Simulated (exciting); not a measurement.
# F K-edge absorption of SrClF, all-electron BSE

Aim: the F K absorption edge of SrClF with the electron–hole interaction treated explicitly, and what each term of the kernel does.

Main program and level: exciting sodium; X-ray absorption, core-level Bethe-Salpeter equation, exchange and statically screened direct term, Tamm-Dancoff, all-electron LAPW+lo LDA.

## Step 1: Starting point

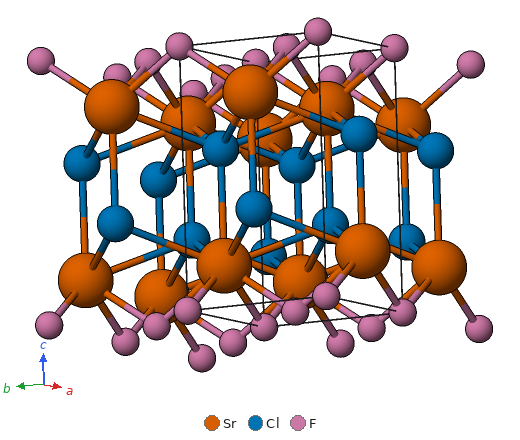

The starting structure, seen from a free direction (strontium orange, chlorine blue, fluorine pink). 2×2×1 cells are drawn. Some periodic images of atoms are drawn too.

Structure file:

```xyz
6
Lattice="4.1259 0.0000 0.0000 0.0000 4.1259 0.0000 0.0000 0.0000 6.9579" Properties=species:S:1:pos:R:3 pbc="T T T"
Sr    0.0000    2.0629    5.5559
Sr    2.0629    0.0000    1.4020
Cl    0.0000    2.0629    2.4847
Cl    2.0629    0.0000    4.4732
F     2.0629    2.0629    0.0000
F     0.0000    0.0000    0.0000
```

Differences between curves are given as r.m.s. difference over r.m.s. height.

## Step 2: The self-consistent potential

The species files are the program's own, with muffin-tin radii set in the input.

input.xml

```
<input>
  <title>SrClF</title>
  <structure speciespath="." autormt="false" epslat="1.0e-5">
    <crystal>
      <basevect>7.7968210162 0.0000000000 0.0000000000</basevect>
      <basevect>0.0000000000 7.7968210162 0.0000000000</basevect>
      <basevect>0.0000000000 0.0000000000 13.1485254001</basevect>
    </crystal>
    <species speciesfile="Sr.xml" rmt="2.464">
      <atom coord="0.0000000000 0.5000000000 0.7985000000"/>
      <atom coord="0.5000000000 0.0000000000 0.2015000000"/>
    </species>
    <species speciesfile="Cl.xml" rmt="2.300">
      <atom coord="0.0000000000 0.5000000000 0.3571000000"/>
      <atom coord="0.5000000000 0.0000000000 0.6429000000"/>
    </species>
    <species speciesfile="F.xml" rmt="2.108">
      <atom coord="0.5000000000 0.5000000000 0.0000000000"/>
      <atom coord="0.0000000000 0.0000000000 0.0000000000"/>
    </species>
  </structure>
  <groundstate do="fromscratch" xctype="LDA_PW" ngridk="4 4 2" rgkmax="7" gmaxvr="14" nempty="8" swidth="0.001" maxscl="100" epsengy="1e-5"/>
</input>
```

Launch:

```console
$ OMP_NUM_THREADS=1 mpirun -n 4 exciting
```

Numbers of over 12 decimals in the logs are rounded to 6 here.

Output:

```text
EXCITING SODIUM started
********************************************************************************
* Ground-state run starting from atomic densities                              *
********************************************************************************
+ Starting initialization                                                      +
[... lattice and species ...]
 Spin treatment                             :    spin-unpolarised
 Number of Bravais lattice symmetries       :      16
[...]
valence-band maximum at    1      0.0000  0.0000  0.0000
     conduction-band minimum at    1      0.0000  0.0000  0.0000
+ Self-consistent loop stopped                                                 +
 STATE.OUT is written
********************************************************************************
* Groundstate module stopped                                                   *
********************************************************************************
 Total time spent (seconds)                 :        85.71
| EXCITING SODIUM stopped                                                      =
[key lines of the parts left out:]
Total energy                               :     -7472.05735711
Fermi energy                               :         0.14747151
```

It took 87 s on 4 MPI ranks of Intel Xeon at 2.50GHz (Skylake/Cascade Lake), shared host.

The mesh shows a gap of 5.62 eV. Core levels (Dirac, from the valence top):

```
atom  level  energy (eV)
   F  1s1/2       -647.9
```

## Step 3: A richer basis for the empty states

Each species file gets more local orbitals, built from u and its energy derivative at 0.15 Ha and u at 0.9 Ha.

input.xml is that of step 2.

SPECIES.xml, added lines

```
<lo l="L">  <!-- L = 0, 1, 2 -->
  <wf matchingOrder="0" trialEnergy="0.1500" searchE="false"/>
  <wf matchingOrder="1" trialEnergy="0.1500" searchE="false"/>
  <wf matchingOrder="0" trialEnergy="0.9000" searchE="false"/>
</lo>
```

Launch:

```console
$ OMP_NUM_THREADS=1 mpirun -n 4 exciting
```

Output:

```text
EXCITING SODIUM started
********************************************************************************
* Ground-state run starting from atomic densities                              *
********************************************************************************
+ Starting initialization                                                      +
[... lattice and species ...]
 Spin treatment                             :    spin-unpolarised
 Number of Bravais lattice symmetries       :      16
[...]
valence-band maximum at    1      0.0000  0.0000  0.0000
     conduction-band minimum at    1      0.0000  0.0000  0.0000
+ Self-consistent loop stopped                                                 +
 STATE.OUT is written
********************************************************************************
* Groundstate module stopped                                                   *
********************************************************************************
 Total time spent (seconds)                 :        90.77
| EXCITING SODIUM stopped                                                      =
[key lines of the parts left out:]
Total energy                               :     -7472.05920384
Fermi energy                               :         0.14781208
```

It took 93 s on 4 MPI ranks.

Against the first ground state the total energy moves by -8 meV an atom and the gap by -0.01 eV.

## Step 4: Screening, kernels and BSE for F atom 5

The absorber has 4 Sr at 2.49 Å (tetrahedral, site symmetry -4m2).

Changes to input.xml since step 3:

```diff
@@ -21,3 +21,20 @@
   </structure>
-  <groundstate do="fromscratch" xctype="LDA_PW" ngridk="4 4 2" rgkmax="7" gmaxvr="14" nempty="8" swidth="0.001" maxscl="100" epsengy="1e-5"/>
+  <groundstate do="skip" xctype="LDA_PW" ngridk="4 4 2" rgkmax="7" gmaxvr="14" nempty="8" swidth="0.001" maxscl="100" epsengy="1e-5"/>
+  <xs xstype="BSE" ngridk="3 3 2" ngridq="3 3 2" vkloff="0.097 0.273 0.493" rgkmax="7" nempty="54" gqmax="3" lmaxapwwf="5" lmaxemat="2" broad="0.01654" tevout="true">
+    <energywindow intv="23.573 25.190" points="439"/>
+    <screening screentype="full" nempty="83"/>
+    <BSE xas="true" xasspecies="3" xasatom="1" xasedge="K" bsetype="singlet" nstlxas="1 50"/>
+    <qpointset>
+      <qpoint>0 0 0</qpoint>
+    </qpointset>
+    <plan>
+      <doonly task="xsgeneigvec"/>
+      <doonly task="writepmatxs"/>
+      <doonly task="scrgeneigvec"/>
+      <doonly task="scrwritepmat"/>
+      <doonly task="screen"/>
+      <doonly task="scrcoulint"/>
+      <doonly task="exccoulint"/>
+    </plan>
+  </xs>
 </input>
```

input.xml for the last start (plan only)

```
  <plan>
    <doonly task="bse"/>
  </plan>
```

Launch:

```console
$ OMP_NUM_THREADS=1 mpirun -n 4 exciting
$ OMP_NUM_THREADS=4 exciting
```

Output:

```text
| EXCITING SODIUM started for task xsgeneigvec ( 301)                          =
One-shot GS runs for BSE calculations
One-shot GS runs for k+qmt/2 grids
Info(xsgeneigvec): Generating eigenvectors for Q-point      1
Info(xsgeneigvec): Generation of eigenvectors finished
| EXCITING SODIUM started for task writepmatxs ( 320)                          =
Info(writepmatxs): Momentum matrix elements finished
| EXCITING SODIUM started for task scrgeneigvec ( 401)                         =
One-shot GS runs for BSE calculations
One-shot GS runs for k+qmt/2 grids
[...]
Info(setup_bse_block): Setting up RR part of hamiltonian
Info(setup_bse_block): Singlet spin state
Info(bse): Diagonalizing RR Hamiltonian (TDA)
Info(bse): Invoking Lapack routine ZHEEVR
      1800 eigen solutions found in the interval:
         i1=       1 i2=    1800
Info(bse): Writing excition energies and oscillator strengths to text file.
Info(makespectrum_dist): Making spectrum using formula for coupling with time reversed AR basis.
Info(makespectrum_dist): Using formalism for vanishing momentum transfer.
Info(writederived): Writing quantities derived from the macroscopic dielectric function.
Info(bselauncher): Spectrum finished for iqmt=  1
Info(bselauncher): All done for BSE type singlet
```

Wall time 23 min (4 MPI ranks).

Wall time by task: xsgeneigvec 13 s, writepmatxs 13 s, scrgeneigvec 11 s, scrwritepmat 11 s, screen 4.4 min, scrcoulint 6.2 min, exccoulint 11 min, bse 12 s.

The F K spectrum of F atom 5 (energy from the Kohn–Sham onset, core level to the lowest empty state found on the meshes used, 653.47 eV; the ground-state mesh sets it, and the shifted mesh has its lowest transition 0.37 eV above it; Im ε scaled to the maximum of the singlet run; cut below the end of the band set):

```
E (eV)  isotropic  ε ⊥ c  ε ∥ c
  -4.0       0.02   0.02   0.03
  -3.0       0.04   0.03   0.05
  -2.0       0.08   0.07   0.11
  -1.0       0.35   0.24   0.59
   0.0       0.96   1.09   0.69
   1.0       0.38   0.42   0.32
   2.0       0.25   0.25   0.24
   3.0       0.25   0.24   0.26
   4.0       0.17   0.18   0.15
   5.0       0.27   0.32   0.16
   6.0       0.25   0.26   0.23
   7.0       0.15   0.13   0.19
   8.0       0.11   0.10   0.11
   9.0       0.12   0.11   0.15
  10.0       0.11   0.12   0.10
  11.0       0.09   0.09   0.09
  12.0       0.15   0.16   0.12
  13.0       0.15   0.14   0.17
  14.0       0.11   0.10   0.13
  15.0       0.09   0.07   0.13
  16.0       0.10   0.07   0.14
  17.0       0.09   0.08   0.11
  18.0       0.08   0.07   0.11
  19.0       0.09   0.08   0.10
```

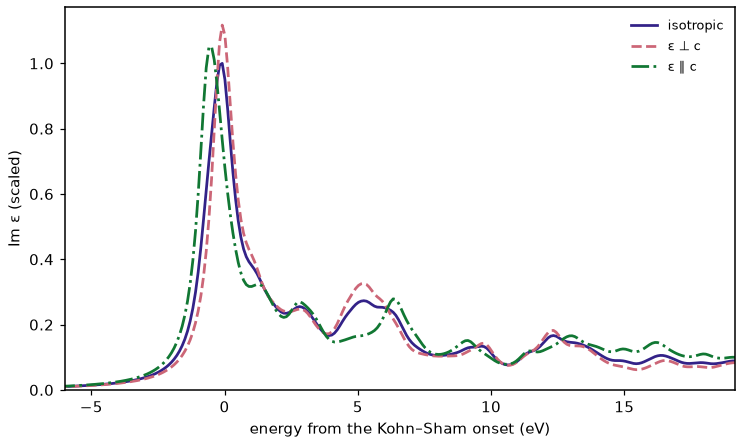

The F K edge of F atom 5.

Maxima (height): -0.1 eV (1.00), 2.8 eV (0.26), 5.2 eV (0.27) and 12.3 eV (0.17).

The Hamiltonian has 1800 rows. The lowest groups of eigenvalues and the brightest ones, on the scale above (the program counts from the shifted mesh's onset, 0.37 eV higher). Core spinors bring spin-forbidden partners, so dark means forbidden by spin or by symmetry, and the shifted mesh splits states that symmetry would keep together:

```
energy (eV)  states within 10 meV  relative strength
     -1.060                     2             9.7e-4
     -0.658                     1               dark
     -0.638                     1               0.71
     -0.585                     2             0.0052
     -0.337                     2               0.34
     -0.189                     1               dark
     -0.174                     1               0.49
     -0.137                     2               0.33
     -0.076                     1               1.00
     -0.042                     2               0.12
      0.008                     2               0.22
```

## Step 5: Independent particles

Changes to input.xml since step 4:

```diff
@@ -25,3 +25,3 @@
     <screening screentype="full" nempty="83"/>
-    <BSE xas="true" xasspecies="3" xasatom="1" xasedge="K" bsetype="singlet" nstlxas="1 50"/>
+    <BSE xas="true" xasspecies="3" xasatom="1" xasedge="K" bsetype="IP" nstlxas="1 50"/>
     <qpointset>
@@ -30,9 +30,3 @@
     <plan>
-      <doonly task="xsgeneigvec"/>
-      <doonly task="writepmatxs"/>
-      <doonly task="scrgeneigvec"/>
-      <doonly task="scrwritepmat"/>
-      <doonly task="screen"/>
-      <doonly task="scrcoulint"/>
-      <doonly task="exccoulint"/>
+      <doonly task="bse"/>
     </plan>
```

Launch:

```console
$ OMP_NUM_THREADS=4 exciting
```

Output:

```text
| EXCITING SODIUM started for task bse ( 445)                                  =
Info(bselauncher): Init time:    1.550324
Info(bselauncher): Setting up and diagonalizing BSE Hamiltonian.
Info(bselauncher): Using momentum transfer vectors from list :   1 to  1
Info(bselauncher): Distributing qmt-points over   1 processes.
Info(bselauncher): BSE type: IP
Info(bselauncher): Momentum transfer list index: iqmt=  1
Info(bselauncher): Momentum transfer: vqmtl=   0.000   0.000   0.000
Info(bse): Inspecting occupations...
Info(setranges_modxs): Number of non-reduced k-points:       18
[...]
highest unoccupied state:  74
  Opening gap with a scissor of:      0.000/H      0.000/eV
Info(select_transitions): Number of participating transitions:    1800
Info(bse): Selecting transitions...
Info(bse):bsegap (eV):   653.840367
Info(bse): IP requested, nothing much to do
Info(bse): Writing excition energies and oscillator strengths to text file.
Info(makespectrum_dist): Making spectrum using formula for coupling with time reversed AR basis.
Info(makespectrum_dist): Using formalism for vanishing momentum transfer.
Info(writederived): Writing quantities derived from the macroscopic dielectric function.
Info(bselauncher): Spectrum finished for iqmt=  1
Info(bselauncher): All done for BSE type IP
```

Elapsed: 3 s, on 4 threads.

Maxima (height): 2.6 eV (0.41), 4.3 eV (0.32), 7.8 eV (0.39), 10.9 eV (0.21) and 14.7 eV (0.23); 2 lower ones aren't listed. The spectrum differs from the singlet run by 86 % r.m.s. Moving the earlier curve by +2.8 eV leaves 46 %. The highest maximum lies at 2.6 eV (0.41), against -0.1 eV (1.00).

## Step 6: Exchange alone

Changes to input.xml since step 5:

```diff
@@ -25,3 +25,3 @@
     <screening screentype="full" nempty="83"/>
-    <BSE xas="true" xasspecies="3" xasatom="1" xasedge="K" bsetype="IP" nstlxas="1 50"/>
+    <BSE xas="true" xasspecies="3" xasatom="1" xasedge="K" bsetype="RPA" nstlxas="1 50"/>
     <qpointset>
```

Launch:

```console
$ OMP_NUM_THREADS=4 exciting
```

Output:

```text
| EXCITING SODIUM started for task bse ( 445)                                  =
Info(bselauncher): Init time:    1.587949
Info(bselauncher): Setting up and diagonalizing BSE Hamiltonian.
Info(bselauncher): Using momentum transfer vectors from list :   1 to  1
Info(bselauncher): Distributing qmt-points over   1 processes.
Info(bselauncher): BSE type: RPA
Info(bselauncher): Momentum transfer list index: iqmt=  1
Info(bselauncher): Momentum transfer: vqmtl=   0.000   0.000   0.000
Info(bse): Inspecting occupations...
Info(setranges_modxs): Number of non-reduced k-points:       18
[...]
Info(setup_bse_block): Setting up RR part of hamiltonian
Info(setup_bse_block): Using RPA approximation
Info(bse): Diagonalizing RR Hamiltonian (TDA)
Info(bse): Invoking Lapack routine ZHEEVR
      1800 eigen solutions found in the interval:
         i1=       1 i2=    1800
Info(bse): Writing excition energies and oscillator strengths to text file.
Info(makespectrum_dist): Making spectrum using formula for coupling with time reversed AR basis.
Info(makespectrum_dist): Using formalism for vanishing momentum transfer.
Info(writederived): Writing quantities derived from the macroscopic dielectric function.
Info(bselauncher): Spectrum finished for iqmt=  1
Info(bselauncher): All done for BSE type RPA
```

It took 15 s on 4 threads.

Maxima (height): 2.6 eV (0.41), 4.3 eV (0.32), 7.8 eV (0.39), 10.9 eV (0.21) and 14.7 eV (0.23); 2 lower ones aren't listed. The spectrum differs from the independent-particle run by 2 % r.m.s.

## Step 7: Direct term alone

Changes to input.xml since step 6:

```diff
@@ -25,3 +25,3 @@
     <screening screentype="full" nempty="83"/>
-    <BSE xas="true" xasspecies="3" xasatom="1" xasedge="K" bsetype="RPA" nstlxas="1 50"/>
+    <BSE xas="true" xasspecies="3" xasatom="1" xasedge="K" bsetype="triplet" nstlxas="1 50"/>
     <qpointset>
```

Launch:

```console
$ OMP_NUM_THREADS=4 exciting
```

Output:

```text
| EXCITING SODIUM started for task bse ( 445)                                  =
Info(bselauncher): Init time:    1.462070
Info(bselauncher): Setting up and diagonalizing BSE Hamiltonian.
Info(bselauncher): Using momentum transfer vectors from list :   1 to  1
Info(bselauncher): Distributing qmt-points over   1 processes.
Info(bselauncher): BSE type: triplet
Info(bselauncher): Momentum transfer list index: iqmt=  1
Info(bselauncher): Momentum transfer: vqmtl=   0.000   0.000   0.000
Info(bse): Inspecting occupations...
[...]
Info(setup_bse_block): Setting up RR part of hamiltonian
Info(setup_bse_block): Triplet spin state
Info(bse): Diagonalizing RR Hamiltonian (TDA)
Info(bse): Invoking Lapack routine ZHEEVR
      1800 eigen solutions found in the interval:
         i1=       1 i2=    1800
Info(bse): Writing excition energies and oscillator strengths to text file.
Info(makespectrum_dist): Making spectrum using formula for coupling with time reversed AR basis.
Info(makespectrum_dist): Using formalism for vanishing momentum transfer.
Info(writederived): Writing quantities derived from the macroscopic dielectric function.
Info(bselauncher): Spectrum finished for iqmt=  1
Info(bselauncher): All done for BSE type triplet
```

Elapsed: 12 s, on 4 threads.

Maxima (height): -0.2 eV (1.02), 2.8 eV (0.25), 5.2 eV (0.27) and 12.3 eV (0.17). The spectrum differs from the singlet run by 4 % r.m.s.

## Step 8: Local-field cutoff

Changed against the first singlet run: cutoff of the screened term (bohr⁻¹) from 3 to 4.

Changes to input.xml since step 7:

```diff
@@ -22,6 +22,6 @@
   <groundstate do="skip" xctype="LDA_PW" ngridk="4 4 2" rgkmax="7" gmaxvr="14" nempty="8" swidth="0.001" maxscl="100" epsengy="1e-5"/>
-  <xs xstype="BSE" ngridk="3 3 2" ngridq="3 3 2" vkloff="0.097 0.273 0.493" rgkmax="7" nempty="54" gqmax="3" lmaxapwwf="5" lmaxemat="2" broad="0.01654" tevout="true">
+  <xs xstype="BSE" ngridk="3 3 2" ngridq="3 3 2" vkloff="0.097 0.273 0.493" rgkmax="7" nempty="54" gqmax="4" lmaxapwwf="5" lmaxemat="2" broad="0.01654" tevout="true">
     <energywindow intv="23.573 25.190" points="439"/>
     <screening screentype="full" nempty="83"/>
-    <BSE xas="true" xasspecies="3" xasatom="1" xasedge="K" bsetype="triplet" nstlxas="1 50"/>
+    <BSE xas="true" xasspecies="3" xasatom="1" xasedge="K" bsetype="singlet" nstlxas="1 50"/>
     <qpointset>
@@ -30,3 +30,5 @@
     <plan>
-      <doonly task="bse"/>
+      <doonly task="xsgeneigvec"/>
+      <doonly task="screen"/>
+      <doonly task="scrcoulint"/>
     </plan>
```

input.xml for the exchange start (cutoff and plan only)

```
  gqmax="3"
  <plan>
    <doonly task="exccoulint"/>
  </plan>
```

input.xml for the last start (plan only)

```
  <plan>
    <doonly task="bse"/>
  </plan>
```

Launch:

```console
$ OMP_NUM_THREADS=1 mpirun -n 4 exciting
$ OMP_NUM_THREADS=1 mpirun -n 4 exciting
$ OMP_NUM_THREADS=4 exciting
```

Output:

```text
| EXCITING SODIUM started for task xsgeneigvec ( 301)                          =
One-shot GS runs for BSE calculations
One-shot GS runs for k+qmt/2 grids
Info(xsgeneigvec): Generating eigenvectors for Q-point      1
Info(xsgeneigvec): Generation of eigenvectors finished
| EXCITING SODIUM started for task screen ( 430)                               =
Info(screenlauncher): Calculating screening for unshifted q-grid.
Info(screenlauncher): Number of q points:       6
Info(screenlauncher): lowest (partially)  unoccupied state:     25
[...]
Info(setup_bse_block): Setting up RR part of hamiltonian
Info(setup_bse_block): Singlet spin state
Info(bse): Diagonalizing RR Hamiltonian (TDA)
Info(bse): Invoking Lapack routine ZHEEVR
      1800 eigen solutions found in the interval:
         i1=       1 i2=    1800
Info(bse): Writing excition energies and oscillator strengths to text file.
Info(makespectrum_dist): Making spectrum using formula for coupling with time reversed AR basis.
Info(makespectrum_dist): Using formalism for vanishing momentum transfer.
Info(writederived): Writing quantities derived from the macroscopic dielectric function.
Info(bselauncher): Spectrum finished for iqmt=  1
Info(bselauncher): All done for BSE type singlet
```

Wall time 24 min (4 MPI ranks).

The spectrum differs from the singlet run by 7 % r.m.s. The highest maximum lies at -0.2 eV (1.06), against -0.1 eV (1.00). The first bright state moves from -0.64 to -0.67 eV. The kernels miss the short-range part of the Coulomb interaction, its components above their cutoff.

```
E (eV)  first run  this run
  -4.0       0.02      0.02
  -3.0       0.04      0.04
  -2.0       0.08      0.09
  -1.0       0.35      0.42
   0.0       0.96      0.96
   1.0       0.38      0.37
   2.0       0.25      0.24
   3.0       0.25      0.25
   4.0       0.17      0.17
   5.0       0.27      0.27
   6.0       0.25      0.24
   7.0       0.15      0.14
   8.0       0.11      0.10
   9.0       0.12      0.12
  10.0       0.11      0.11
  11.0       0.09      0.09
  12.0       0.15      0.15
  13.0       0.15      0.14
  14.0       0.11      0.11
  15.0       0.09      0.08
  16.0       0.10      0.09
  17.0       0.09      0.08
  18.0       0.08      0.08
  19.0       0.09      0.08
```

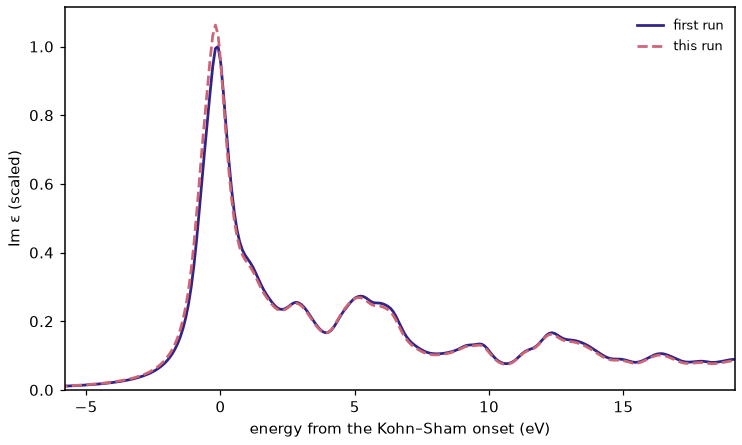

This run beside the first singlet run.

(Part 1 of 2 ends here.)

[Banner, clock and machine lines of the logs are left out without a mark of their own.]

[Logs are printed without paths, hosts, clocks, repeated set-up lines and the standing remarks that a program may print on its own settings, such as how far it seeks lower states.]

[Hosts, paths, dates, database ids (printed as entryN), source tags and the programs' standing remarks are cut or masked in the printed files.]
